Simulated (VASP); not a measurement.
# Band structure of RbCl, by element

RbCl (space group Fm3̄m, No. 225), with a = 6.579 Å. An LDA calculation by VASP (a plane-wave cutoff of 350 eV and 8 × 8 × 8 k-points). The size of the dots shows how much of each state lies on each element, as shares of the weight projected on atoms.

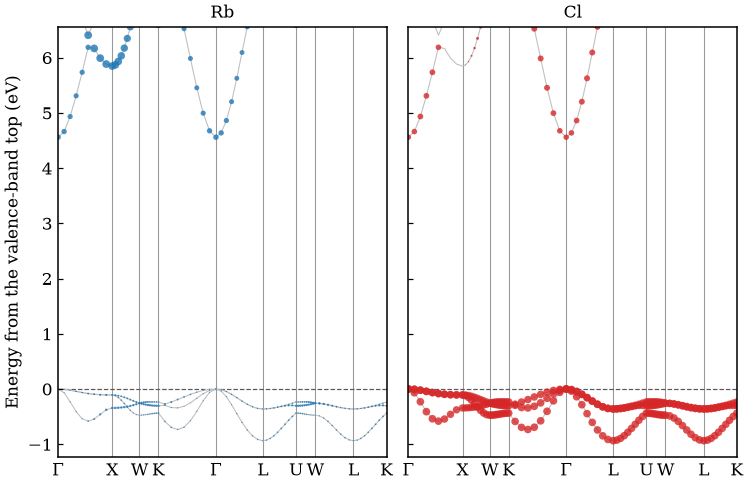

At the valence-band top, at Γ, 98 % of the weight lies on Cl and 2 % on Rb. At the conduction-band bottom, at Γ, 50 % of the weight lies on Rb and 50 % on Cl. Both band edges lie at Γ on this path. The gap is 4.56 eV and direct on this path, to within 0.01 eV. LDA as a rule gives too small a gap, so the measured one is probably larger.

The run (VASP, SCF and bands, LDA, RbCl, 2 atoms, k-mesh 8×8×8, cutoff 350 eV) took 8.8 s on 4 MPI ranks of Intel Xeon 6975P-C (Granite Rapids), shared host.
